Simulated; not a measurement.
**Where the muon stops in Fe2O3**

Wanted: stable muon positions in Fe2O3, their energies and the fields they feel. The muon is a hydrogen atom in the runs.

Main program and level: unnamed code; DFT, PBE+U, plane-wave PAW, PAW set soft_2, collinear spin, scalar-relativistic.

**1. The starting structure**

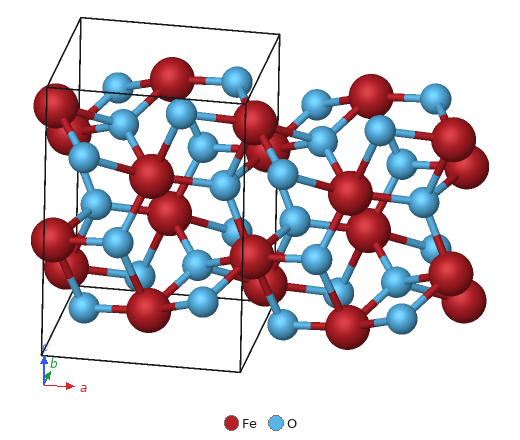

Start, viewed slightly off an axis; iron red, oxygen blue. 2×1×1 cells are drawn. Some periodic images of atoms are drawn too.

The magnetic order is assumed, not searched for: a collinear antiferromagnetic pattern that fits the cell.

**2. The host**

The host is run first, to get the moments from which the muon runs start.

The input, input.yaml:

```yaml
crystal:
  lattice:
    - [-2.519, 4.36303598, 0.0]
    - [-2.519, -1.45434533, -4.59066667]
    - [-5.038, -2.90869066, 4.59066667]
  atoms:
    - { symbol: Fe, position: [0.5, 0.7894, 0.8553], spin: 5.0 }
    - { symbol: Fe, position: [0.0, 0.2894, 0.3553], spin: 5.0 }
    - { symbol: Fe, position: [0.5, 0.2106, 0.6447], spin: -5.0 }
    - { symbol: Fe, position: [0.0, 0.7106, 0.1447], spin: -5.0 }
    - { symbol: Fe, position: [0.5, 0.2106, 0.1447], spin: 5.0 }
    - { symbol: Fe, position: [0.0, 0.7106, 0.6447], spin: 5.0 }
    - { symbol: Fe, position: [0.5, 0.7894, 0.3553], spin: -5.0 }
    - { symbol: Fe, position: [0.0, 0.2894, 0.8553], spin: -5.0 }
    - { symbol: O, position: [0.15295, 0.34705, 0.09705] }
    - { symbol: O, position: [0.65295, 0.84705, 0.59705] }
    - { symbol: O, position: [0.6941, 0.5, 0.25] }
    - { symbol: O, position: [0.1941, 0.0, 0.75] }
    - { symbol: O, position: [0.65295, 0.15295, 0.90295] }
    - { symbol: O, position: [0.15295, 0.65295, 0.40295] }
    - { symbol: O, position: [0.84705, 0.65295, 0.90295] }
    - { symbol: O, position: [0.34705, 0.15295, 0.40295] }
    - { symbol: O, position: [0.3059, 0.5, 0.75] }
    - { symbol: O, position: [0.8059, 0.0, 0.25] }
    - { symbol: O, position: [0.34705, 0.84705, 0.09705] }
    - { symbol: O, position: [0.84705, 0.34705, 0.59705] }
magnetization:
  spin_polarized: true
kpoints:
  mp_grid: { grid: [3, 2, 2] }
scf:
  lower_state_search: "off"
  occupations: { method: fermi_dirac, width: 0.05 }
hamiltonian:
  xc: pbe
  hubbard: [{ species: Fe, l: d, u_eff: 4 }]
output:
  efg: { contact_densities: true, quadrupole_moments_barn: { O: -0.02558 } }
  forces: true
```

Started as:

```bash
$ dft run input.yaml --threads 4 --pin off --max-ram 8192MiB --backend cpu --events-out ev --progress --plain --runs-dir out
```

Numbers of over 12 decimals in the logs are rounded to 6 here.

Output:

```text
[...]
Engine: dft, aarch64-unknown-linux-gnu
Pseudopotentials: kind: paw
Pseudopotential: Fe, paw, valence charge 16, recommended cutoff 420 eV (normal), Fe.paw
Pseudopotential: O, paw, valence charge 6, recommended cutoff 420 eV (normal), O.paw
Functional definition: PBE
  parameter kappa = 0.804
  parameter beta = 0.066725
  exchange = pbe_x(kappa = kappa, mu = beta*pi^2/3)
  correlation = pbe_c(beta = beta)
Crystal: 20 atoms, lattice volume = 201.815 Å³
Basis set: ecut = 420 eV, 3923 PW (Γ), exchange–correlation on 72×80×100 points (8 copies of the dense FFT grid, shifted against one another)
Bands: 144, of which v1, the nominal top of the filled ones, is band 100 counted from 1 (99 counted from 0)
Symmetry: 4 space group operations
Space group: R-3 (ITA 148), of the structure as read, at distance tolerance 5.9e-5 Å
[...]
atom   6  Fe    -0.00509776    -0.00401806    -0.00042320
  atom   7  Fe     0.00602850     0.00240571     0.00042321
  atom   8  Fe     0.00602850     0.00240571     0.00042321
[...]
atom  17  O      0.01384550    -0.02398117     0.00000001
  atom  18  O      0.01384550    -0.02398117     0.00000001
  atom  19  O     -0.02657425     0.00742857     0.00176072
  atom  20  O     -0.02657425     0.00742857     0.00176072
  max |Σ_I F_I| component: 6.94e-18 eV/Å
--- PAW observables at the nuclei: V_zz in 10²¹ V/m², potentials from the cell's mean, atoms counted from 1 ---
[...]
atom   5  Fe V_zz =    +2.355770   η = 0.0207   by run symmetry: allowed
            electrostatic potential = -3203.751170 V   contact ρ = 100570.390384 e/Å³   contact ρ_s (e/Å³): all electrons -4.464828, valence +5.565435
  atom   6  Fe V_zz =    +2.355770   η = 0.0207   by run symmetry: allowed
            electrostatic potential = -3203.751170 V   contact ρ = 100570.390384 e/Å³   contact ρ_s (e/Å³): all electrons -4.464828, valence +5.565435
[...]
Occupation matrices written to <dir>
[key lines of the parts left out:]
SCF converged after 15 iterations
Magnetization: 0.0000 μB (100.0000 up, 100.0000 down)
Free energy (F): -42634.989517 eV
Fermi energy:    11.742956 eV
```

The job ended after 12 s (4 threads of Arm Neoverse V2, shared host; peak memory 1.1 GiB; 44 s of CPU time).

The magnetic ions carry 3.78 μB in their spheres.

The cell carries a net spin moment of 0.00 μB and an absolute one of 34.09 μB, so the moments cancel.

**3. Start at (0.000, -0.004, -0.008), cell charge +1**

The muon is put into a void, 1.97 Å from the nearest atom. The cell has one electron fewer, as for a bare positive muon.

The input, input.yaml:

```yaml
crystal:
  lattice:
    - [-2.519, 4.36303598, 0.0]
    - [-2.519, -1.45434533, -4.59066667]
    - [-5.038, -2.90869066, 4.59066667]
  atoms:
    - { symbol: Fe, position: [0.5, 0.7894, 0.8553], spin: 3.8 }
    - { symbol: Fe, position: [0.0, 0.2894, 0.3553], spin: 3.8 }
    - { symbol: Fe, position: [0.5, 0.2106, 0.6447], spin: -3.8 }
    - { symbol: Fe, position: [0.0, 0.7106, 0.1447], spin: -3.8 }
    - { symbol: Fe, position: [0.5, 0.2106, 0.1447], spin: 3.8 }
    - { symbol: Fe, position: [0.0, 0.7106, 0.6447], spin: 3.8 }
    - { symbol: Fe, position: [0.5, 0.7894, 0.3553], spin: -3.8 }
    - { symbol: Fe, position: [0.0, 0.2894, 0.8553], spin: -3.8 }
    - { symbol: O, position: [0.15295, 0.34705, 0.09705] }
    - { symbol: O, position: [0.65295, 0.84705, 0.59705] }
    - { symbol: O, position: [0.6941, 0.5, 0.25] }
    - { symbol: O, position: [0.1941, 0.0, 0.75] }
    - { symbol: O, position: [0.65295, 0.15295, 0.90295] }
    - { symbol: O, position: [0.15295, 0.65295, 0.40295] }
    - { symbol: O, position: [0.84705, 0.65295, 0.90295] }
    - { symbol: O, position: [0.34705, 0.15295, 0.40295] }
    - { symbol: O, position: [0.3059, 0.5, 0.75] }
    - { symbol: O, position: [0.8059, 0.0, 0.25] }
    - { symbol: O, position: [0.34705, 0.84705, 0.09705] }
    - { symbol: O, position: [0.84705, 0.34705, 0.59705] }
    - { symbol: H, position: [0.00019, -0.00378, -0.00813] }
magnetization:
  spin_polarized: true
total_charge: 1
kpoints:
  mp_grid: { grid: [3, 2, 2] }
scf:
  lower_state_search: "off"
  occupations: { method: fermi_dirac, width: 0.05 }
hamiltonian:
  xc: pbe
  hubbard: [{ species: Fe, l: d, u_eff: 4 }]
output:
  efg: { contact_densities: true, quadrupole_moments_barn: { O: -0.02558 } }
  forces: true
# [... lines on directions and stored grids left out ...]
relax:
  f_tol: 0.03
  max_steps: 35
```

Output:

```text
[...]
Crystal: 21 atoms, lattice volume = 201.815 Å³
Basis set: ecut = 420 eV, 3923 PW (Γ), exchange–correlation on 72×80×100 points (8 copies of the dense FFT grid, shifted against one another)
Bands: 139, of which v1, the nominal top of the filled ones, is band 100 counted from 1 (99 counted from 0)
Symmetry: 1 space group operations
[...]
k-points: 8 of 12 (time reversal used)
[...]
Starting moments: Σ|m| = 30.4 μB on 8 of 21 sites
Starting magnetic order: compensated ferrimagnet; no operation exchanges its spin sublattices
[...]
SCF iter   1: F=—  HF=-42667.184267 eV  |F-HF|=—  |Δ(HF+E_count)|=         —  Δρ=1.23e-1 (↑1.23e-1 ↓1.16e-1)  dr2=9.88e1  dr2_m=1.01e0  M=0.030 μB ∫|m|=25.643 μB  β_m=0.30  ethr=3.10e-3  ⟨swp⟩=4.3  Hψ=6981  notcnv=0  defer=109
[...]
SCF iter   2: F=—  HF=-42659.884917 eV  |F-HF|=—  |Δ(HF+E_count)|=    7.30e0  Δρ=9.20e-2 (↑9.20e-2 ↓8.85e-2)  dr2=1.99e1  dr2_m=9.73e0  M=0.000 μB ∫|m|=34.627 μB  β_m=0.30  ethr=3.10e-3  ⟨swp⟩=3.1  Hψ=4765  notcnv=0  defer=288
[...]
spin-set hold released at iteration 2 (the charge has settled, or the pull on large starting moments outlasts its swing): the magnetisation degrees of freedom join the quasi-Newton model from the next iteration; the mixer history was flushed
SCF iter   3: F=—  HF=-42658.309277 eV  |F-HF|=—  |Δ(HF+E_count)|=    1.58e0  Δρ=4.67e-2 (↑4.57e-2 ↓4.67e-2)  dr2=1.96e0  dr2_m=3.42e0  M=0.000 μB ∫|m|=33.382 μB  β_m=0.41  ethr=3.10e-3  ⟨swp⟩=2.5  Hψ=3575  notcnv=0  defer=513
[...]
SCF iter  12: F=-42659.966236 eV  HF=-42659.966245 eV  |F-HF|=9.16e-6  |Δ(HF+E_count)|=   1.72e-6  Δρ=4.62e-5 (↑3.71e-5 ↓4.62e-5)  dr2=1.34e-5  dr2_m=2.44e-7  M=0.001 μB ∫|m|=34.203 μB  ethr=1.12e-8  ⟨swp⟩=9.1  Hψ=15580  notcnv=0
SCF 1 converged in 12 iterations: F = -42659.966236 eV  dr2 = 1.34e-5
[...]
relax step   1: F+E_penalty+E_count = -42659.96623568 eV  Δ(F+E_penalty+E_count) = +0.000e0 eV  max|allowed force component| = 1.138e0 eV/Å  Δτ_max = 0.0000 Å  (12 SCF iters, dr2 threshold 2.25e-5 eV, accepted)
[...]
relax step   2: F+E_penalty+E_count = -42660.19057828 eV  Δ(F+E_penalty+E_count) = -2.243e-1 eV  max|allowed force component| = 7.906e-1 eV/Å  Δτ_max = 0.0807 Å  (6 SCF iters, dr2 threshold 8.09e-5 eV, accepted)
[...]
relax step   5: F+E_penalty+E_count = -42661.70030722 eV  Δ(F+E_penalty+E_count) = -6.806e-1 eV  max|allowed force component| = 1.884e0 eV/Å  Δτ_max = 0.1951 Å  (6 SCF iters, dr2 threshold 1.00e-4 eV, accepted)
[...]
Free energy (F): -42662.712040 eV
[...]
Internal energy: -42662.712040 eV  (E = F + TS)
E sigma→0 (E₀):  -42662.712040 eV
Fermi energy:    11.857614 eV
[...]
--- Forces (eV/Å), atoms counted from 1 ---
  atom   1  Fe    -0.00312939    -0.00235446     0.00122730
  atom   2  Fe    -0.00221267    -0.00384272     0.00204684
  atom   3  Fe    -0.00110545     0.00056850     0.00025814
  atom   4  Fe     0.00197929     0.00034471     0.00509453
  atom   5  Fe     0.00120932    -0.00063387     0.00025345
  atom   6  Fe    -0.00352000     0.00091905     0.00400970
  atom   7  Fe    -0.00011128     0.00292423     0.00136624
  atom   8  Fe     0.00369323     0.00014388     0.00679492
[...]
atom  18  O     -0.00182590    -0.00188181    -0.00055166
  atom  19  O     -0.00042778     0.00213685    -0.00305924
  atom  20  O      0.00316985    -0.00096996    -0.00190687
  atom  21  H      0.00268026    -0.00721510     0.00916899
  max |Σ_I F_I| component: 8.18e-5 eV/Å
[...]
atom   4  Fe V_zz =    +2.057414   η = 0.7553   by run symmetry: allowed
[...]
atom   5  Fe V_zz =    +2.629742   η = 0.2934   by run symmetry: allowed
[...]
--- Band table (eV; the first three rows and the last of 16) ---
[...]
Occupation matrices written to <dir>
--- Relaxed structure (11 steps of the walk, 10 accepted, 0 SCFs on fresh bases) ---
  F+E_penalty+E_count = -42662.71204001 eV   max|allowed force component| = 2.256e-2 eV/Å
  atoms:
    - { symbol: Fe, position: [0.479051, 0.803335, 0.856080] }
    - { symbol: Fe, position: [0.00470174, 0.281172, 0.357906] }
    - { symbol: Fe, position: [0.506777, 0.221830, 0.647238] }
    - { symbol: Fe, position: [0.013629, 0.706023, 0.168568] }
    - { symbol: Fe, position: [0.503761, 0.219258, 0.148274] }
    - { symbol: Fe, position: [-0.0020643, 0.709330, 0.627482] }
    - { symbol: Fe, position: [0.512316, 0.798743, 0.357992] }
    - { symbol: Fe, position: [0.00858408, 0.299124, 0.856428] }
    - { symbol: O, position: [0.153519, 0.349786, 0.099856] }
    - { symbol: O, position: [0.652409, 0.857590, 0.603680] }
    - { symbol: O, position: [0.702256, 0.503102, 0.257116] }
    - { symbol: O, position: [0.181272, -0.000549565, 0.757310] }
    - { symbol: O, position: [0.655211, 0.171218, 0.905495] }
    - { symbol: O, position: [0.169583, 0.650615, 0.404418] }
    - { symbol: O, position: [0.850982, 0.694881, 0.916707] }
    - { symbol: O, position: [0.351671, 0.155750, 0.407927] }
    - { symbol: O, position: [0.302346, 0.507135, 0.753765] }
    - { symbol: O, position: [0.809606, 0.0001584, 0.255117] }
    - { symbol: O, position: [0.347259, 0.853768, 0.101110] }
    - { symbol: O, position: [0.851257, 0.360492, 0.603159] }
    - { symbol: H, position: [-0.053936, -0.146539, -0.093758] }
[key lines of the parts left out:]
SCF converged after 7 iterations
Magnetization: 0.0000 μB (100.0000 up, 100.0000 down)
```

Elapsed: 2.2 min, on 4 threads; peak memory 1.2 GiB.

Step by step:

| step | energy less that of the first step (eV) | largest force component (eV/Å) |
| --- | --- | --- |
| 1 | 0.0000 | 1.1377 |
| 2 | -0.2243 | 0.7906 |
| 3 | -0.5804 | 1.2894 |
| 4 | -1.0535 | 1.8468 |
| 5 | -1.7341 | 1.8843 |
| 6 | -2.3514 | 1.0153 |
| 7 | -2.6515 | 0.5349 |
| 8 | -2.6510 | 0.6037 |
| 9 | -2.7310 | 0.2128 |
| 10 | -2.7453 | 0.0355 |
| 11 | -2.7458 | 0.0226 |

Relaxation step 8 was tried and not accepted.

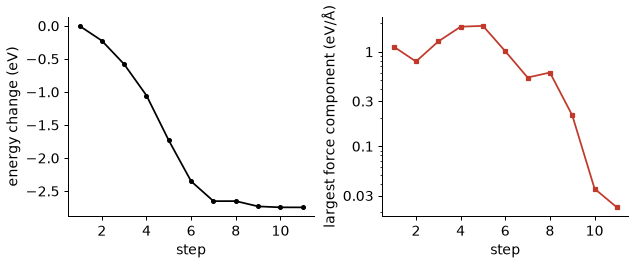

Energy and largest force along the relaxation.

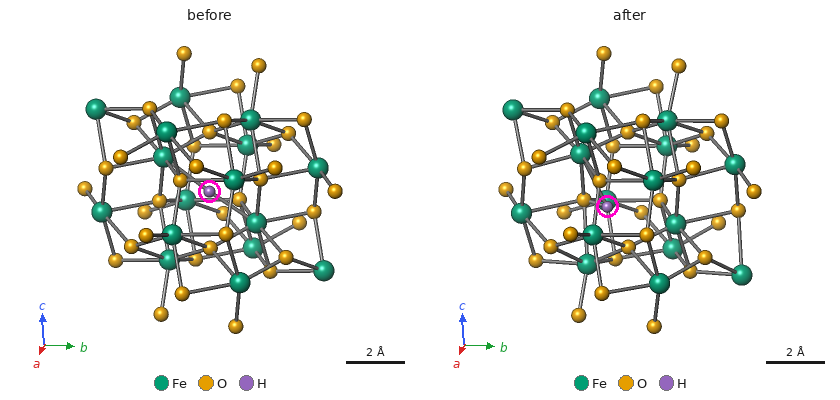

Before and after: the atoms that start within 5 Å of the centre. H21, which moves most, is ringed if it is among them.

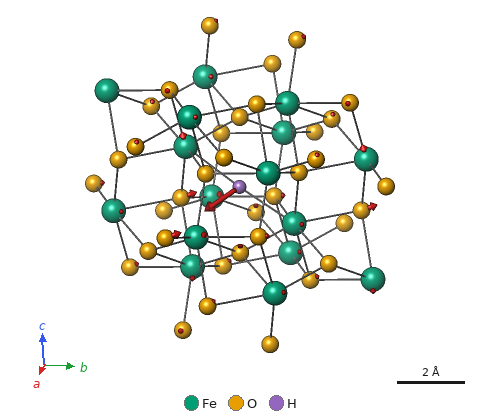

Displacements in the relaxation near the centre, exaggerated; the longest in the cell stands for 0.99 Å.

The atoms that moved most (Å):

| atom | dx | dy | dz | length |
| --- | --- | --- | --- | --- |
| H21 | 0.927 | 0.221 | 0.262 | 0.989 |
| O15 | -0.185 | -0.084 | -0.129 | 0.241 |
| Fe4 | -0.143 | -0.003 | 0.131 | 0.194 |
| Fe1 | 0.014 | -0.114 | -0.060 | 0.130 |
| Fe6 | 0.095 | 0.043 | -0.073 | 0.127 |
| O13 | -0.065 | -0.024 | -0.072 | 0.100 |
| O14 | -0.043 | 0.072 | 0.017 | 0.086 |
| O12 | -0.003 | -0.076 | 0.036 | 0.085 |

The relaxed structure:

```xyz
21
Lattice="-2.5190 4.3630 0.0000 -2.5190 -1.4543 -4.5907 -5.0380 -2.9087 4.5907" Properties=species:S:1:pos:R:3 pbc="T T T"
Fe   -7.5433   -1.5683    0.2421
Fe   -2.5232   -1.4294    0.3523
Fe   -5.0961    0.0059    1.9529
Fe   -2.6621   -1.4577   -2.4673
Fe   -2.5683    1.4478   -0.3259
Fe   -4.9429   -2.8658   -0.3757
Fe   -5.1061    0.0323   -2.0233
Fe   -5.0898   -2.8887    2.5584
O    -1.7709   -0.1293   -1.1473
O    -6.8450   -0.1567   -1.1656
O    -4.3316    1.5844   -1.1292
O    -4.2706   -1.4111    3.4791
O    -6.6437   -0.0241    3.3708
O    -4.1035   -1.3826   -1.1302
O    -8.5124    0.0359    1.0183
O    -3.3333    0.1213    1.1577
O    -5.8365   -1.6109    1.1322
O    -3.3251    2.7901    1.1704
O    -3.5348   -0.0207   -3.4552
O    -6.0911    1.4354    1.1140
H     0.9774    0.2505    0.2423
```

Nearest to the muon at the end: O 1.00 Å, O 1.85 Å, Fe 2.15 Å, Fe 2.20 Å, O 2.27 Å, Fe 2.39 Å. Contact field -0.016 T.

Local field by direction of the up moments, on the Cartesian axes of the input's lattice (dipolar tensor of the spin density, contact field, Lorentz field 0.000 T):

| moments along | dipolar field (T) | \|B\| (T) | precession (MHz) |
| --- | --- | --- | --- |
| x | 0.560, -0.125, -0.096 | 0.567 | 76.8 |
| y | -0.125, 1.119, -0.196 | 1.127 | 152.8 |
| z | -0.096, -0.196, -1.679 | 1.709 | 231.6 |

The relaxation ends 131 meV an atom lower, with a largest force component of 0.023 eV/Å.

(Part 1 of 2 ends here.)

[Logs are printed without paths, hosts, clocks, repeated set-up lines and the standing remarks that a program may print on its own settings, such as how far it seeks lower states.]

[Hosts, paths, dates, database ids (printed as entryN), source tags and the programs' standing remarks are cut or masked in the printed files.]
